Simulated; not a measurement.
## Run report: WH₃SO₃F, molecular dynamics (part 1 of 2)

System: WH₃SO₃F.
Method: RKS revPBE/def2-SVP.

The geometry comes from this level: PBE0-D4/def2-TZVP.

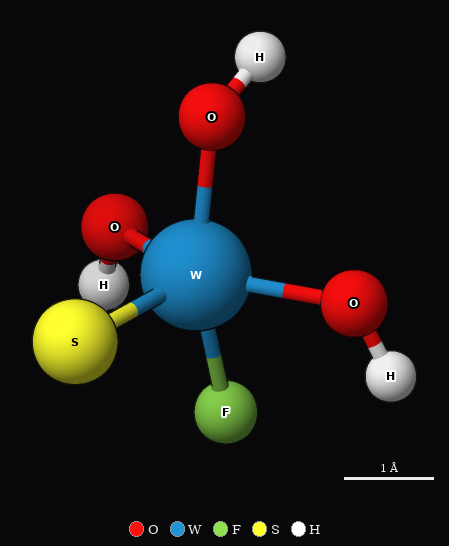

*The structure as given in the input (ball-and-stick view, seen at a tilt). Sticks mark near contacts.*

**The input**
```yaml
crystal:
  periodic: [false, false, false]
  atoms:
    - {symbol: O, position_ang: [1.605665, -0.270767, 0.800091]}
    - {symbol: W, position_ang: [-0.089958, 0.266469, 0.148338]}
    - {symbol: O, position_ang: [-0.902050, -1.007794, 1.235549]}
    - {symbol: O, position_ang: [-1.272756, -0.193893, -1.258093]}
    - {symbol: F, position_ang: [0.969650, 0.881674, -1.311098]}
    - {symbol: S, position_ang: [-0.679482, 2.092441, 1.041274]}
    - {symbol: H, position_ang: [2.385960, 0.028570, 0.324715]}
    - {symbol: H, position_ang: [-0.864681, -1.963514, 1.144503]}
    - {symbol: H, position_ang: [-1.063849, 0.120514, -2.142378]}
basis:
  gaussian: {orbitals: def2-SVP}
hamiltonian: {xc: {name: revPBE}}
md: {timestep: 2 fs, n_steps: 50, ensemble: nve, temperature: 1000, initial_velocities: maxwell_boltzmann, seed: 480}
```

Machine: 4 threads of Intel Xeon @ 2.50GHz, 15 GiB of memory available, shared host.

Launched with:
```bash
dft run in.yaml --threads 4 --pin off --events-out ev --progress --plain --max-ram 11315MiB
```

**Log**
```
Functional definition: revPBE
  name "revPBE"
  cite "Zhang & Yang, Phys. Rev. Lett. 80, 890 (1998) doi:10.1103/PhysRevLett.80.890"
  cite "Perdew, Burke & Ernzerhof, Phys. Rev. Lett. 77, 3865 (1996) doi:10.1103/PhysRevLett.77.3865"
  parameter kappa = 1.245
  parameter beta = 0.06672455060314922
  exchange = pbe_x(kappa = kappa, mu = beta*pi^2/3)
  correlation = pbe_c(beta = beta)
1263 factors; their error is unknown
mean field evaluation 1: about -21543.5608 eV, gradient 9.9e1 eV
mean field evaluation 2: about -21288.5103 eV, gradient 3.2e2 eV
mean field evaluation 4: about -21559.3358 eV, gradient 3.0e1 eV
mean field evaluation 8: about -21560.8496 eV, gradient 7.2e-1 eV
mean field evaluation 16: about -21560.7848 eV, gradient 1.6e-3 eV
mean field -21560.78481631 eV, -792.3442275746 hartree, gradient 2.9e-5 eV, S^2 0.000000; 0 other end points of the search recorded, 0 dependent functions left out
the calculation of the forces begins
reference -21560.78490186 eV, -792.3442307186 hartree; 33, 33 occupied and 88, 88 virtual orbitals, 1263 factors
md step     0: t =     0.00 fs  T =  1000.0 K  F+E_penalty+E_count = -21560.78481631 eV  E_kin = 0.904820 eV  conserved = -21559.87999632 eV  (33 SCF iters)
these checks for a lower state are left out or cut short: starts, cluster_reference, orbital_swaps, neighbouring_geometries, increment
1263 factors; their error is unknown
mean field -21560.73893456 eV, -792.3425414515 hartree, gradient 1.7e-5 eV, S^2 0.000000; 0 other end points of the search recorded, 0 dependent functions left out
the calculation of the forces begins
reference -21560.73901992 eV, -792.3425445883 hartree; 33, 33 occupied and 88, 88 virtual orbitals, 1263 factors
md step     1: t =     2.00 fs  T =   965.5 K  F+E_penalty+E_count = -21560.73893456 eV  E_kin = 0.873611 eV  conserved = -21559.86532338 eV  (38 SCF iters)
[... from here on the SCF iterations and repeated set-up lines of each step are left out, up to the last step ...]
md step     2: t =     4.00 fs  T =   910.7 K  F+E_penalty+E_count = -21560.68695762 eV  E_kin = 0.824041 eV  conserved = -21559.86291670 eV  (39 SCF iters)
md step     3: t =     6.00 fs  T =   874.2 K  F+E_penalty+E_count = -21560.66205853 eV  E_kin = 0.790998 eV  conserved = -21559.87106035 eV  (38 SCF iters)
md step     4: t =     8.00 fs  T =   803.5 K  F+E_penalty+E_count = -21560.59487180 eV  E_kin = 0.727048 eV  conserved = -21559.86782351 eV  (39 SCF iters)
md step     5: t =    10.00 fs  T =   680.1 K  F+E_penalty+E_count = -21560.47330971 eV  E_kin = 0.615365 eV  conserved = -21559.85794422 eV  (39 SCF iters)
md step     6: t =    12.00 fs  T =   557.9 K  F+E_penalty+E_count = -21560.35788632 eV  E_kin = 0.504764 eV  conserved = -21559.85312258 eV  (34 SCF iters)
md step     7: t =    14.00 fs  T =   501.2 K  F+E_penalty+E_count = -21560.32055394 eV  E_kin = 0.453452 eV  conserved = -21559.86710166 eV  (35 SCF iters)
md step     8: t =    16.00 fs  T =   432.1 K  F+E_penalty+E_count = -21560.24108561 eV  E_kin = 0.390957 eV  conserved = -21559.85012900 eV  (35 SCF iters)
md step     9: t =    18.00 fs  T =   374.4 K  F+E_penalty+E_count = -21560.19016226 eV  E_kin = 0.338720 eV  conserved = -21559.85144205 eV  (34 SCF iters)
md step    10: t =    20.00 fs  T =   301.9 K  F+E_penalty+E_count = -21560.11626082 eV  E_kin = 0.273196 eV  conserved = -21559.84306513 eV  (35 SCF iters)
md step    11: t =    22.00 fs  T =   306.7 K  F+E_penalty+E_count = -21560.13574317 eV  E_kin = 0.277513 eV  conserved = -21559.85822999 eV  (34 SCF iters)
md step    12: t =    24.00 fs  T =   307.5 K  F+E_penalty+E_count = -21560.11224866 eV  E_kin = 0.278266 eV  conserved = -21559.83398229 eV  (34 SCF iters)
md step    13: t =    26.00 fs  T =   371.6 K  F+E_penalty+E_count = -21560.18365592 eV  E_kin = 0.336254 eV  conserved = -21559.84740238 eV  (34 SCF iters)
md step    14: t =    28.00 fs  T =   389.1 K  F+E_penalty+E_count = -21560.18946486 eV  E_kin = 0.352039 eV  conserved = -21559.83742611 eV  (34 SCF iters)
md step    15: t =    30.00 fs  T =   470.2 K  F+E_penalty+E_count = -21560.27423613 eV  E_kin = 0.425473 eV  conserved = -21559.84876338 eV  (35 SCF iters)
md step    16: t =    32.00 fs  T =   533.0 K  F+E_penalty+E_count = -21560.31499817 eV  E_kin = 0.482294 eV  conserved = -21559.83270374 eV  (40 SCF iters)
md step    17: t =    34.00 fs  T =   582.5 K  F+E_penalty+E_count = -21560.37395776 eV  E_kin = 0.527064 eV  conserved = -21559.84689347 eV  (40 SCF iters)
md step    18: t =    36.00 fs  T =   554.5 K  F+E_penalty+E_count = -21560.34082129 eV  E_kin = 0.501728 eV  conserved = -21559.83909297 eV  (35 SCF iters)
md step    19: t =    38.00 fs  T =   566.5 K  F+E_penalty+E_count = -21560.35624520 eV  E_kin = 0.512540 eV  conserved = -21559.84370471 eV  (34 SCF iters)
md step    20: t =    40.00 fs  T =   571.5 K  F+E_penalty+E_count = -21560.35079639 eV  E_kin = 0.517121 eV  conserved = -21559.83367514 eV  (39 SCF iters)
md step    21: t =    42.00 fs  T =   542.4 K  F+E_penalty+E_count = -21560.33179144 eV  E_kin = 0.490819 eV  conserved = -21559.84097289 eV  (33 SCF iters)
md step    22: t =    44.00 fs  T =   509.3 K  F+E_penalty+E_count = -21560.30050422 eV  E_kin = 0.460864 eV  conserved = -21559.83964019 eV  (34 SCF iters)
md step    23: t =    46.00 fs  T =   554.4 K  F+E_penalty+E_count = -21560.34165197 eV  E_kin = 0.501609 eV  conserved = -21559.84004297 eV  (34 SCF iters)
md step    24: t =    48.00 fs  T =   649.7 K  F+E_penalty+E_count = -21560.42608978 eV  E_kin = 0.587879 eV  conserved = -21559.83821033 eV  (39 SCF iters)
md step    25: t =    50.00 fs  T =   692.4 K  F+E_penalty+E_count = -21560.46597558 eV  E_kin = 0.626493 eV  conserved = -21559.83948215 eV  (39 SCF iters)
md step    26: t =    52.00 fs  T =   714.7 K  F+E_penalty+E_count = -21560.49374230 eV  E_kin = 0.646705 eV  conserved = -21559.84703760 eV  (38 SCF iters)
md step    27: t =    54.00 fs  T =   748.8 K  F+E_penalty+E_count = -21560.51726160 eV  E_kin = 0.677523 eV  conserved = -21559.83973821 eV  (39 SCF iters)
md step    28: t =    56.00 fs  T =   800.2 K  F+E_penalty+E_count = -21560.58123576 eV  E_kin = 0.723992 eV  conserved = -21559.85724343 eV  (39 SCF iters)
md step    29: t =    58.00 fs  T =   721.3 K  F+E_penalty+E_count = -21560.48543506 eV  E_kin = 0.652670 eV  conserved = -21559.83276522 eV  (39 SCF iters)
md step    30: t =    60.00 fs  T =   632.9 K  F+E_penalty+E_count = -21560.42349235 eV  E_kin = 0.572664 eV  conserved = -21559.85082884 eV  (39 SCF iters)
md step    31: t =    62.00 fs  T =   513.6 K  F+E_penalty+E_count = -21560.29348105 eV  E_kin = 0.464738 eV  conserved = -21559.82874260 eV  (33 SCF iters)
md step    32: t =    64.00 fs  T =   505.6 K  F+E_penalty+E_count = -21560.32499032 eV  E_kin = 0.457466 eV  conserved = -21559.86752454 eV  (34 SCF iters)
md step    33: t =    66.00 fs  T =   413.9 K  F+E_penalty+E_count = -21560.18481884 eV  E_kin = 0.374542 eV  conserved = -21559.81027713 eV  (34 SCF iters)
md step    34: t =    68.00 fs  T =   417.0 K  F+E_penalty+E_count = -21560.22703489 eV  E_kin = 0.377272 eV  conserved = -21559.84976331 eV  (34 SCF iters)
md step    35: t =    70.00 fs  T =   336.8 K  F+E_penalty+E_count = -21560.11863060 eV  E_kin = 0.304699 eV  conserved = -21559.81393129 eV  (35 SCF iters)
md step    36: t =    72.00 fs  T =   429.8 K  F+E_penalty+E_count = -21560.25844119 eV  E_kin = 0.388869 eV  conserved = -21559.86957235 eV  (34 SCF iters)
md step    37: t =    74.00 fs  T =   394.3 K  F+E_penalty+E_count = -21560.13931648 eV  E_kin = 0.356814 eV  conserved = -21559.78250204 eV  (34 SCF iters)
md step    38: t =    76.00 fs  T =   484.2 K  F+E_penalty+E_count = -21560.27754516 eV  E_kin = 0.438108 eV  conserved = -21559.83943698 eV  (35 SCF iters)
md step    39: t =    78.00 fs  T =   453.5 K  F+E_penalty+E_count = -21560.20507316 eV  E_kin = 0.410338 eV  conserved = -21559.79473493 eV  (34 SCF iters)
md step    40: t =    80.00 fs  T =   617.6 K  F+E_penalty+E_count = -21560.42140023 eV  E_kin = 0.558861 eV  conserved = -21559.86253882 eV  (35 SCF iters)
md step    41: t =    82.00 fs  T =   618.2 K  F+E_penalty+E_count = -21560.31513147 eV  E_kin = 0.559324 eV  conserved = -21559.75580788 eV  (33 SCF iters)
md step    42: t =    84.00 fs  T =   734.0 K  F+E_penalty+E_count = -21560.47953745 eV  E_kin = 0.664138 eV  conserved = -21559.81539915 eV  (40 SCF iters)
md step    43: t =    86.00 fs  T =   666.2 K  F+E_penalty+E_count = -21560.37127108 eV  E_kin = 0.602823 eV  conserved = -21559.76844800 eV  (34 SCF iters)
md step    44: t =    88.00 fs  T =   753.0 K  F+E_penalty+E_count = -21560.53110524 eV  E_kin = 0.681327 eV  conserved = -21559.84977859 eV  (41 SCF iters)
md step    45: t =    90.00 fs  T =   639.8 K  F+E_penalty+E_count = -21560.30447892 eV  E_kin = 0.578925 eV  conserved = -21559.72555363 eV  (39 SCF iters)
md step    46: t =    92.00 fs  T =   628.3 K  F+E_penalty+E_count = -21560.32801124 eV  E_kin = 0.568461 eV  conserved = -21559.75955064 eV  (40 SCF iters)
md step    47: t =    94.00 fs  T =   455.3 K  F+E_penalty+E_count = -21560.12672295 eV  E_kin = 0.411999 eV  conserved = -21559.71472423 eV  (34 SCF iters)
md step    48: t =    96.00 fs  T =   499.5 K  F+E_penalty+E_count = -21560.26544408 eV  E_kin = 0.451989 eV  conserved = -21559.81345461 eV  (33 SCF iters)
md step    49: t =    98.00 fs  T =   419.3 K  F+E_penalty+E_count = -21560.05736988 eV  E_kin = 0.379403 eV  conserved = -21559.67796721 eV  (33 SCF iters)
these checks for a lower state are left out or cut short: starts, cluster_reference, orbital_swaps, neighbouring_geometries, increment
1263 factors; their error is unknown
mean field -21560.12420741 eV, -792.3199506451 hartree, gradient 1.7e-5 eV, S^2 0.000000; 0 other end points of the search recorded, 0 dependent functions left out
the calculation of the forces begins
reference -21560.12429256 eV, -792.3199537746 hartree; 33, 33 occupied and 88, 88 virtual orbitals, 1263 factors
1263 factors; their error is unknown
mean field evaluation 448: about -21559.1526 eV, gradient 2.3e1 eV
mean field -21560.12420741 eV, -792.3199506451 hartree, gradient 1.7e-5 eV, S^2 0.000000; 1 other end points of the search recorded, 0 dependent functions left out
the calculation of the forces begins
reference -21560.12429256 eV, -792.3199537746 hartree; 33, 33 occupied and 88, 88 virtual orbitals, 1263 factors
md step    50: t =   100.00 fs  T =   491.6 K  F+E_penalty+E_count = -21560.12420741 eV  E_kin = 0.444801 eV  conserved = -21559.67940653 eV  (33 SCF iters)
```

The run behind this (9 atoms in its input) took 86 s (wall time) on 4 threads of Intel Xeon Platinum 8259CL. The machine was shared with other jobs. The program was a development build.
